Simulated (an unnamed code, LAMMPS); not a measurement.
## A ladder of settings on free surface of ionic liquid triethylsulfonium formate with water at 440 K (81 atoms)

Aim: see how far forces, energy and gap of free surface of ionic liquid triethylsulfonium formate with water at 440 K (81 atoms) move when the settings change, and what each change costs. A setting counts as converged where the r.m.s. difference of forces stays under 1 % of the r.m.s. force.

Calculated with the unnamed code; Kohn-Sham DFT, PBE+D3(BJ), PAW (set soft_2), plane waves.

## 1. Starting point

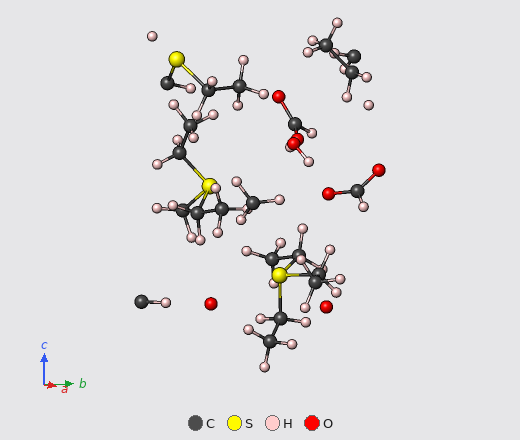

The starting structure, seen from the side, with the c axis up (carbon dark grey, sulfur yellow, hydrogen pink, oxygen red). Bonds to atoms that aren't drawn are left out.

The cell holds 81 atoms: 21 C, 3 S, 50 H and 7 O. Its edges and angles: a = 8.824 Å, b = 8.824 Å, c = 21.677 Å, α = 90.0°, β = 90.0°, γ = 90.0°. 3 triethylsulfonium, 3 formate, 1 H2O placed at random, at 0.933 g/cm³, as a film with 10 Å of vacuum; overlaps pushed apart, then 10 ps at 490 K with MMFF94 bonds, angles, torsions, charges and radii (Halgren, J. Comput. Chem. 17, 490 (1996)) in harmonic and 12-6 forms; SPC/E water (Berendsen, Grigera and Straatsma, J. Phys. Chem. 91, 6269 (1987)); charges of ions scaled by 0.8. Snapshot after 30 ps at 440 K and fixed volume. Vacuum lies along c.

What the set-up can't give: The network of contacts between molecules at the start is that of the classical potential that made the cell, and needn't be the one that DFT or experiment would give. Only the Γ point is sampled in the main run, in a cell whose shortest periodic width is 9 Å.

## 2. The classical run that made the cell

A classical potential makes the cell.

This step: classical MD, MMFF94 bonds, angles, torsions, charges and radii (Halgren, J. Comput. Chem. 17, 490 (1996)) in harmonic and 12-6 forms; SPC/E water (Berendsen, Grigera and Straatsma, J. Phys. Chem. 91, 6269 (1987)); charges of ions scaled by 0.8 (LAMMPS 22 Jul 2025 - Update 4).

Input file in.lmp:

```
# free surface of ionic liquid triethylsulfonium formate with water
units real
atom_style full
boundary p p p
bond_style harmonic
angle_style harmonic
dihedral_style opls
improper_style harmonic
special_bonds lj 0 0 0.5 coul 0 0 0.75
read_data data.lmp
neigh_modify delay 0 every 1 check yes one 4000
comm_modify cutoff 12.0
timestep 0.5
thermo_style custom step time temp pe press density
thermo_modify norm yes
# push overlapping molecules apart
pair_style soft 2.6
pair_coeff * * 0.0
variable a equal ramp(1,60)
fix ad all adapt 1 pair soft a * * v_a
velocity all create 490 229674 mom yes dist gaussian
fix lim all nve/limit 0.03
fix lan all langevin 490 490 50 229675 zero yes
thermo 1000
run 3000 post no
unfix ad
pair_style lj/cut/coul/long 7.9
pair_modify mix arithmetic
pair_coeff 1 1 0.0678 3.3680   # C
pair_coeff 2 2 0.2681 3.6400   # S
pair_coeff 3 3 0.0216 2.5400   # H
pair_coeff 4 4 0.0763 3.0960   # O
pair_coeff 5 5 0.0678 3.4070   # C
pair_coeff 6 6 0.1553 3.1660   # O
# [... 20 lines left out ...]
compute msd all msd com yes
thermo 7500
fix md all nvt temp 440 440 100
run 30000 post no
print "== T440: mean square displacement over the hold $(c_msd[4]:%.2f) A^2"
unfix md
uncompute msd
write_dump all custom T440.dump id type xs ys zs modify sort id
```

Command:

```sh
lmp -in in.lmp -log none -nocite
```

Numbers of over 12 decimals in the logs are rounded to 6 here.

Log:

```text
LAMMPS (22 Jul 2025 - Update 4)
Reading data file ...
  orthogonal box = (0 0 0) to (8.82358 8.82358 21.67701)
  81 atoms
  orthogonal box = (0 0 0) to (8.82358 8.82358 21.67701)
  74 bonds
  127 angles
  135 dihedrals
  3 impropers
WARNING: Bond/angle/dihedral extent > half of periodic box length
   Step          Time           Temp          PotEng         Press         Density
         0   0              490            0.061600792    2674.0479      0.50259055
      1000   500            451.79757      1.2647231      4842.6507      0.50259055
      2000   1000           414.87371      1.4633279     -613.25097      0.50259055
      3000   1500           456.56498      1.4634371     -1361.1785      0.50259055
WARNING: Bond/angle/dihedral extent > half of periodic box length
PPPM initialization ...
WARNING: System is not charge neutral, net charge = 3e-05
  G vector (1/distance) = 0.31014016
  grid = 5 5 10
  estimated relative force accuracy = 5.0826188e-05
WARNING: Bond/angle/dihedral extent > half of periodic box length
   Step          Time           Temp          PotEng         Press         Density
[... 18 lines left out ...]
WARNING: Bond/angle/dihedral extent > half of periodic box length
   Step          Time           Temp          PotEng         Press         Density
      2000   1000           464.39531     -0.3903557      1118.2076      0.50259055
[... 5 lines left out ...]
WARNING: Bond/angle/dihedral extent > half of periodic box length
WARNING: Bond/angle/dihedral extent > half of periodic box length
   Step          Time           Temp          PotEng         Press         Density
[... 4 lines left out ...]
WARNING: Bond/angle/dihedral extent > half of periodic box length
WARNING: Bond/angle/dihedral extent > half of periodic box length
   Step          Time           Temp          PotEng         Press         Density
[... 2 lines left out ...]
     30000   29000          389.30957     -0.61353513    -4890.9326      0.50259055
     37500   36500          487.28172     -0.64310573     362.24362      0.50259055
     45000   44000          482.10737     -0.5797401      10145.914      0.50259055
     47000   46000          411.38395     -0.67471654    -1671.9447      0.50259055
WARNING: Bond/angle/dihedral extent > half of periodic box length
== T440: mean square displacement over the hold 204.93 A^2
```

The input also reads data.lmp (atoms, bonds and types; not printed here).

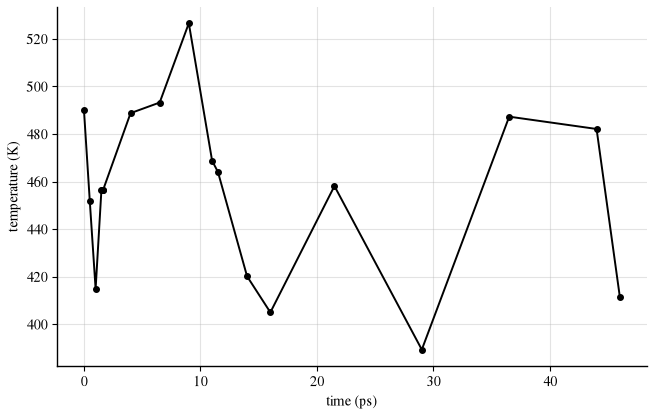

Temperature against time.

## 3. Plane-wave single point

The first run fixes the reference, at a cutoff of 420 eV.

Input file input.yaml:

```yaml
crystal:
  lattice:
    - [8.82358, 0.0, 0.0]
    - [0.0, 8.82358, 0.0]
    - [0.0, 0.0, 21.67701]
  atoms:
    - { symbol: C, position: [0.81628, 0.3204, 0.2767] }
    - { symbol: C, position: [0.87872, 0.15552, 0.27204] }
    - { symbol: S, position: [0.78304, 0.03546, 0.32718] }
    - { symbol: C, position: [0.60864, 0.04319, 0.27979] }
    - { symbol: C, position: [0.48856, 0.95495, 0.32061] }
    - { symbol: C, position: [0.85253, 0.83761, 0.29985] }
    - { symbol: C, position: [0.84163, 0.71838, 0.34979] }
    - { symbol: H, position: [0.9141, 0.4042, 0.26404] }
    - { symbol: H, position: [0.7292, 0.33785, 0.23968] }
    - { symbol: H, position: [0.78176, 0.34873, 0.32369] }
    - { symbol: H, position: [0.87486, 0.10245, 0.22577] }
    - { symbol: H, position: [0.99072, 0.13983, 0.29039] }
    - { symbol: H, position: [0.61871, 0.98504, 0.23391] }
    - { symbol: H, position: [0.58123, 0.16069, 0.26891] }
    - { symbol: H, position: [0.47114, 0.01284, 0.36307] }
    - { symbol: H, position: [0.53089, 0.85062, 0.32805] }
    - { symbol: H, position: [0.385, 0.94183, 0.29518] }
    - { symbol: H, position: [0.82526, 0.82153, 0.25388] }
    - { symbol: H, position: [0.97115, 0.87069, 0.29307] }
    - { symbol: H, position: [0.88812, 0.75775, 0.39188] }
    - { symbol: H, position: [0.8995, 0.61665, 0.33893] }
    - { symbol: H, position: [0.72728, 0.68989, 0.35628] }
    - { symbol: C, position: [0.26055, 0.25435, 0.19292] }
    - { symbol: C, position: [0.15843, 0.23409, 0.14146] }
    - { symbol: S, position: [0.17022, 0.37312, 0.07982] }
    - { symbol: C, position: [0.0107, 0.29325, 0.03249] }
    - { symbol: C, position: [0.87381, 0.36557, 0.06351] }
    - { symbol: C, position: [0.32405, 0.26858, 0.03404] }
    - { symbol: C, position: [0.47635, 0.33809, 0.04426] }
    - { symbol: H, position: [0.24264, 0.36703, 0.21232] }
    - { symbol: H, position: [0.37806, 0.23424, 0.1737] }
    - { symbol: H, position: [0.2397, 0.18264, 0.23207] }
    - { symbol: H, position: [0.05116, 0.25692, 0.16269] }
    - { symbol: H, position: [0.17211, 0.12596, 0.12117] }
    - { symbol: H, position: [0.03057, 0.32842, 0.98297] }
    - { symbol: H, position: [0.00839, 0.17279, 0.03731] }
    - { symbol: H, position: [0.89165, 0.48541, 0.06909] }
    - { symbol: H, position: [0.78132, 0.33749, 0.03088] }
    - { symbol: H, position: [0.86058, 0.29316, 0.10297] }
    - { symbol: H, position: [0.34239, 0.14809, 0.04933] }
    - { symbol: H, position: [0.2977, 0.28956, 0.98393] }
    - { symbol: H, position: [0.47293, 0.45982, 0.04379] }
    - { symbol: H, position: [0.52707, 0.29431, 0.08397] }
    - { symbol: H, position: [0.53865, 0.30058, 0.00263] }
    - { symbol: C, position: [0.74086, 0.69897, 0.91333] }
    - { symbol: C, position: [0.58044, 0.76273, 0.92386] }
    - { symbol: S, position: [0.44074, 0.62002, 0.92037] }
    - { symbol: C, position: [0.30128, 0.75223, 0.95234] }
    - { symbol: C, position: [0.14916, 0.67213, 0.94346] }
    - { symbol: C, position: [0.38594, 0.64074, 0.83988] }
    - { symbol: C, position: [0.49992, 0.55753, 0.80075] }
    - { symbol: H, position: [0.81599, 0.79224, 0.92009] }
    - { symbol: H, position: [0.75727, 0.64536, 0.8673] }
    - { symbol: H, position: [0.75266, 0.62789, 0.95548] }
    - { symbol: H, position: [0.56617, 0.81898, 0.9684] }
    - { symbol: H, position: [0.56927, 0.8476, 0.89016] }
    - { symbol: H, position: [0.30388, 0.76876, 0.00209] }
    - { symbol: H, position: [0.30031, 0.86203, 0.92676] }
    - { symbol: H, position: [0.06318, 0.73692, 0.97102] }
    - { symbol: H, position: [0.10356, 0.69356, 0.8983] }
    - { symbol: H, position: [0.15162, 0.55066, 0.95929] }
    - { symbol: H, position: [0.37828, 0.76156, 0.83212] }
    - { symbol: H, position: [0.27137, 0.58112, 0.83735] }
    - { symbol: H, position: [0.46554, 0.54221, 0.75302] }
    - { symbol: H, position: [0.51871, 0.45062, 0.82347] }
    - { symbol: H, position: [0.60112, 0.63023, 0.79723] }
    - { symbol: O, position: [0.84308, 0.96614, 0.11937] }
    - { symbol: C, position: [0.8474, 0.86406, 0.08195] }
    - { symbol: O, position: [0.75663, 0.75621, 0.07555] }
    - { symbol: H, position: [0.96668, 0.85721, 0.05544] }
    - { symbol: O, position: [0.35748, 0.72814, 0.16706] }
    - { symbol: C, position: [0.23459, 0.75352, 0.19234] }
    - { symbol: O, position: [0.1748, 0.69483, 0.24186] }
    - { symbol: H, position: [0.16156, 0.85461, 0.1737] }
    - { symbol: O, position: [0.89089, 0.16393, 0.88024] }
    - { symbol: C, position: [0.01336, 0.09863, 0.86617] }
    - { symbol: O, position: [0.04997, 0.95563, 0.85207] }
    - { symbol: H, position: [0.10896, 0.18459, 0.86586] }
    - { symbol: O, position: [0.63458, 0.6284, 0.16575] }
    - { symbol: H, position: [0.69648, 0.68059, 0.13347] }
    - { symbol: H, position: [0.52447, 0.64541, 0.1573] }
kpoints:
  mp_grid: { grid: [1, 1, 1] }
hamiltonian:
  xc: pbe
  dispersion: d3bj
scf:
  occupations: { method: fermi_dirac, width: 0.025 }
output:
  forces: true
  populations: intrinsic
  dos:
    method: { smearing: { sigma: 0.1 } }
    de: 0.1
    projected: { site_lists: { C: [C], H: [H], O: [O], S: [S] } }
  eigenvalues: true
  bader: true
  write_density: true
  write_potential: true
  volumetric_format: npy
```

Command:

```sh
dft run input.yaml --threads 8 --pin off --max-ram 15872MiB --backend cpu --events-out ev --progress --plain --runs-dir out
```

Log:

```text
Engine: dft, aarch64-unknown-linux-gnu
Pseudopotentials: kind: paw
Pseudopotential: C, paw, valence charge 4, recommended cutoff 420 eV (normal), C.paw
Pseudopotential: S, paw, valence charge 6, recommended cutoff 420 eV (normal), S.paw
Pseudopotential: H, paw, valence charge 1, recommended cutoff 420 eV (normal), H.paw
Pseudopotential: O, paw, valence charge 6, recommended cutoff 420 eV (normal), O.paw
Functional definition: PBE
  parameter kappa = 0.804
  parameter beta = 0.066725
  exchange = pbe_x(kappa = kappa, mu = beta*pi^2/3)
  correlation = pbe_c(beta = beta)
Crystal: 81 atoms, lattice volume = 1687.676 Å³
Basis set: ecut = 420 eV, 32905 PW (Γ), exchange–correlation on 120×120×300 points (8 copies of the dense FFT grid, shifted against one another)
Bands: 178, of which v1, the nominal top of the filled ones, is band 97 counted from 1 (96 counted from 0)
Symmetry: 1 space group operations
Space group: P1 (ITA 1), of the structure as read, at distance tolerance 1.2e-4 Å
k-points: 1
Non-local potential: C, projectors of the file, l = 0: 2, l = 1: 2, l = 2: 1
Non-local potential: S, projectors of the file, l = 0: 2, l = 1: 2, l = 2: 2
Non-local potential: H, projectors of the file, l = 0: 2, l = 1: 1
Non-local potential: O, projectors of the file, l = 0: 2, l = 1: 2, l = 2: 1
PAW form: soft (Blöchl's): semilocal exchange-correlation on the pseudo side does not see the compensation charge
PAW one-centre angular grid: C, 110 points (default); XC on 64 Gauss nodes
PAW one-centre angular grid: S, 110 points (default); XC on 64 Gauss nodes
PAW one-centre angular grid: H, 110 points (default); XC on 64 Gauss nodes
PAW one-centre angular grid: O, 110 points (default); XC on 64 Gauss nodes
Initial density: superposition of atomic densities (neutral atoms: chi_scale 0, normalization atom), corrected by the library's trained network
Initial wavefunctions: pseudopotential atomic-orbital guess
Functional: x = pbe(κ = 0.804, μ = 0.219515), c = pbe(β = 0.066725)
SCF iter   1: F=—  HF=-12745.753422 eV  |F-HF|=—  |Δ(HF+E_count)|=         —  Δρ=7.85e-3  dr2=2.62e0  ethr=1.77e-3  ⟨swp⟩=6.0  Hψ=860  notcnv=0  defer=35
preconditioner: auto → Resta (q_TF=auto, 1.902 Å⁻¹)  ε∞=1.8  [insulator: Δε(μ)=3.253 eV  Ē_g=13.304 eV  σ=0.025 eV  W_gap=1.00  n_scr=200 (ndim 8)  ℏωp=12.1 eV  f_vac=0.523  D(μ)=0.00/eV (n_scr^D=0)  ε∞_Penn≈1.8  vacuum switching on, ρ_ref=1.3e-2 e/Å³]
SCF iter   2: F=—  HF=-12744.797905 eV  |F-HF|=—  |Δ(HF+E_count)|=   9.56e-1  Δρ=5.02e-3  dr2=4.40e-1  ethr=1.35e-3  ⟨swp⟩=2.0  Hψ=306  notcnv=0  defer=75
SCF iter   3: F=—  HF=-12744.673983 eV  |F-HF|=—  |Δ(HF+E_count)|=   1.24e-1  Δρ=2.34e-3  dr2=1.36e-1  ethr=2.27e-4  ⟨swp⟩=3.0  Hψ=309  notcnv=0  defer=74
SCF iter   4: F=—  HF=-12744.643476 eV  |F-HF|=—  |Δ(HF+E_count)|=   3.05e-2  Δρ=1.56e-3  dr2=4.08e-2  ethr=7.00e-5  ⟨swp⟩=3.0  Hψ=209  notcnv=0  defer=74
SCF iter   5: F=—  HF=-12744.637388 eV  |F-HF|=—  |Δ(HF+E_count)|=   6.09e-3  Δρ=5.97e-4  dr2=5.19e-3  ethr=2.10e-5  ⟨swp⟩=3.0  Hψ=310  notcnv=0  defer=74
SCF iter   6: F=—  HF=-12744.636920 eV  |F-HF|=—  |Δ(HF+E_count)|=   4.68e-4  Δρ=1.72e-4  dr2=3.08e-4  ethr=2.68e-6  ⟨swp⟩=2.0  Hψ=206  notcnv=0  defer=74
SCF iter   7: F=—  HF=-12744.637095 eV  |F-HF|=—  |Δ(HF+E_count)|=   1.75e-4  Δρ=7.43e-5  dr2=7.66e-5  ethr=1.59e-7  ⟨swp⟩=2.0  Hψ=201  notcnv=0  defer=74
SCF iter   8: F=—  HF=-12744.637204 eV  |F-HF|=—  |Δ(HF+E_count)|=   1.09e-4  Δρ=2.14e-5  dr2=5.57e-6  ethr=3.95e-8  ⟨swp⟩=2.0  Hψ=201  notcnv=0  defer=74
SCF iter   9: F=—  HF=-12744.637206 eV  |F-HF|=—  |Δ(HF+E_count)|=   2.08e-6  Δρ=9.39e-6  dr2=1.05e-6  ethr=2.87e-9  ⟨swp⟩=2.0  Hψ=201  notcnv=0  defer=74
SCF iter  10: F=—  HF=-12744.637207 eV  |F-HF|=—  |Δ(HF+E_count)|=   4.26e-7  Δρ=3.33e-6  dr2=1.30e-7  ethr=5.42e-10  ⟨swp⟩=2.0  Hψ=200  notcnv=0  defer=74
SCF iter  11: F=-12744.637207 eV  HF=-12744.637207 eV  |F-HF|=1.79e-8  |Δ(HF+E_count)|=   5.17e-8  Δρ=1.71e-6  dr2=4.26e-8  ethr=5.15e-11  ⟨swp⟩=26.0  Hψ=1714  notcnv=0
SCF 1 converged in 11 iterations: F = -12744.637207 eV  dr2 = 4.26e-8
  greatest PAW one-centre occupation: 0.874 electrons in one spin orbital (limit 2), on the O atom at site 66 (counted from 0), in its partial waves of l = 0
WARN: The output density's exchange-correlation potential varies sharply where the density is thin. Do not read a vacuum level from v_tot or v_xc, or from such a field of the output density. On a cell that repeats whose density bears no net charge and no dipole along the vacuum's axis use v_es (v_loc + v_h of the components); [...]
SCF converged after 11 iterations
Free energy (F): -12744.637207 eV
Harris-Foulkes:  -12744.637207 eV  (|F-HF|=1.79e-8)
Internal energy: -12744.637207 eV  (E = F + TS)
E sigma→0 (E₀):  -12744.637207 eV
Fermi energy:    -0.773841 eV
--- Per-component energies (eV) ---
  E_band       = -1905.907648
  E_kinetic    = 4146.257591
  E_local      = -43330.842136  (includes V_loc(G=0)·N_el)
  E_nonlocal   = 1078.860904
  E_hartree    = 19693.285848
  E_xc         = -2261.359322
  E_vxc        = -2742.015180  (∫ρ·V_xc dr)
  E_paw        = -5023.313558  (= ΣΔE_a)
  E_vpaw       = -444.687296  (= ΣTr[D̂ρ^β])
  E_aug_tail   = -0.050749  (compensation charges beyond the density's cutoff)
  E_ewald      = 12955.694444
  E_disp       = -3.170228  (pairwise vdW)
  E_smearing   = -0.000000  (= −TS)
  E_closure    = 0.000000  (closes the sum)
  Σ components = -12744.637207   (vs F -12744.637207, Δ=0.00e0)
--- Forces (eV/Å), atoms counted from 1 ---
  atom   1  C      1.84858248     0.36838558    -1.73867651
  atom   2  C      0.39460479     0.50353622     0.35049232
  atom   3  S     -1.26028609    -1.28888632    -2.64251820
  atom   4  C     -1.71689668    -1.58554817     0.91768046
  atom   5  C      0.07263158     3.57370107    -2.19896534
  atom   6  C      2.35175473     1.77237385     2.48061486
  atom   7  C     -0.33823439     1.02976098    -1.05176384
  atom   8  H     -1.29715417    -1.15349248     0.39361772
  atom   9  H      0.26978876     0.16376464     0.94013983
  atom  10  H     -0.36072036     0.08281935    -0.02196414
  atom  11  H     -0.23213956     0.10383157     0.23499469
  atom  12  H      1.18049508     0.55623425    -0.13721074
  atom  13  H      0.64211018     0.06089661     0.75220449
  atom  14  H     -0.06250385     0.22009427     0.50643006
[...]
atom  80  H     -0.80942827    -0.04388403     0.08510651
  atom  81  H      1.02133360     0.25407802     0.34104893
  max |Σ_I F_I| component: 4.17e-5 eV/Å
--- Band table (eV) ---
  k-point 0: bands = ["-22.6806", "-21.9947", "-21.2142", "-20.6159", [... 162 levels ...], "6.0009", "6.0153", "6.0729", "6.1812", "6.2529", "6.3333", "6.3980", "6.4339", "6.4721", "6.4827", "6.5161", "6.5908"]
--- intrinsic populations: 81 sites ---
  site symbol       q [e]
     0      C      4.5206
     1      C      4.4243
     2      S      5.3373
[...]
80      H      0.6307
  spilling = -0.000000 (of n_electrons = 194.000000)
--- Bader charges: 81 sites ---
  site symbol  charge [e]  shift [e]
     0      C     -0.0865     0.0219
     1      C     -0.1234     0.0201
     2      S      0.2777     0.0025
[...]
80      H      0.6031     0.0018
  estimated error of the sums over rays = 2.9e-4 e
```

The job ended after 2.3 min (8 threads of Arm Neoverse V2, shared host; peak memory 1.5 GiB; 18 min of CPU time).

The program notes that the exchange-correlation potential is rough where the density is thin.

The run gave:

* free energy: -12744.6372 eV
* free energy per atom: -157.3412 eV/atom
* SCF cycles: 11
* r.m.s. force component: 1.034 eV/Å
* longest force: 4.197 eV/Å
* Fermi energy: -0.7738 eV
* gap (highest filled to lowest empty level): 1.414 eV

The r.m.s. force component of 1.0 eV/Å sets the scale for the differences below.

(Continued in part 2 of 3.)

[Logs are printed without paths, hosts, clocks, repeated set-up lines and the standing remarks that a program may print on its own settings, such as how far it seeks lower states.]

[Hosts, paths, dates, database ids (printed as entryN), source tags and the programs' standing remarks are cut or masked in the printed files.]

[The MMFF94 radii named for the starting cell were scaled by 0.96; in molecules described by MMFF94, hydrogen bound to N, O or S took a small fixed 12-6 site in their place.]
